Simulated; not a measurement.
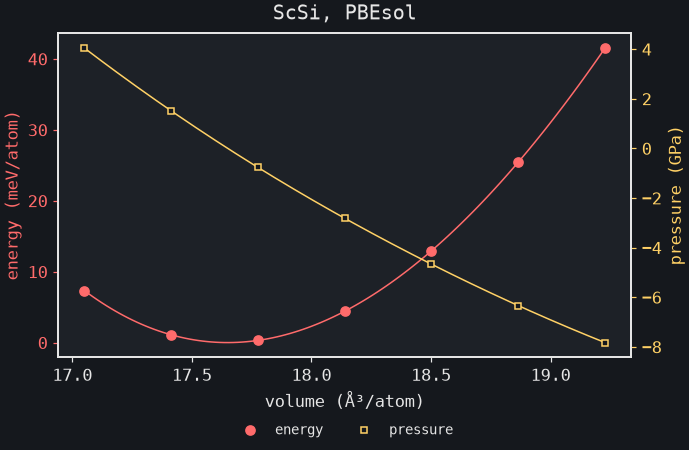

The plot gives the computed energy and pressure against volume for ScSi, space group Cmcm (No. 63).

Structure:
```cif
data_structure
_symmetry_space_group_name_H-M 'P 1'
_symmetry_Int_Tables_number 1
_cell_length_a 5.3409
_cell_length_b 5.3409
_cell_length_c 3.6674
_cell_angle_alpha 90.000
_cell_angle_beta 90.000
_cell_angle_gamma 136.087
_cell_volume 72.56
loop_
_atom_site_label
_atom_site_type_symbol
_atom_site_fract_x
_atom_site_fract_y
_atom_site_fract_z
_atom_site_occupancy
Sc1 Sc 0.86079 0.13921 0.25000 1
Sc2 Sc 0.13921 0.86079 0.75000 1
Si1 Si 0.58056 0.41944 0.25000 1
Si2 Si 0.41944 0.58056 0.75000 1
```

Method: all-electron LAPW DFT, no spin polarisation; energies at scaled volumes of the given cell, shape and fractions fixed, counted from the fit's minimum, third-order Birch-Murnaghan fit. Level: PBEsol.

- k mesh: 7×7×7
- occupations: Fermi–Dirac
- smearing width: 0.05 eV
- potentials: all electron LAPW, scalar relativistic
- program settings: basis error eV/atom 0.001

What equilibrium volume and bulk modulus follow from the curve?

A third-order Birch–Murnaghan fit gives V0 = 17.65 Å³/atom, B0 = 109 GPa and B′ = 4.1.

Read off the course of the pressure.

It falls from 4.04 GPa at volume 17.05 Å³/atom to −7.83 GPa at 19.23 Å³/atom, and changes sign near 17.65 Å³/atom.

Limits of the calculation: shape and atomic fractions are frozen while scaling, which makes layered, chain and framework solids too stiff.

Cost: the PBEsol equation of state behind this (4 atoms in its input) took 34 s of wall time on 2 threads of AMD EPYC 9R45 (Zen 5). The host was shared, and the program was a development build.
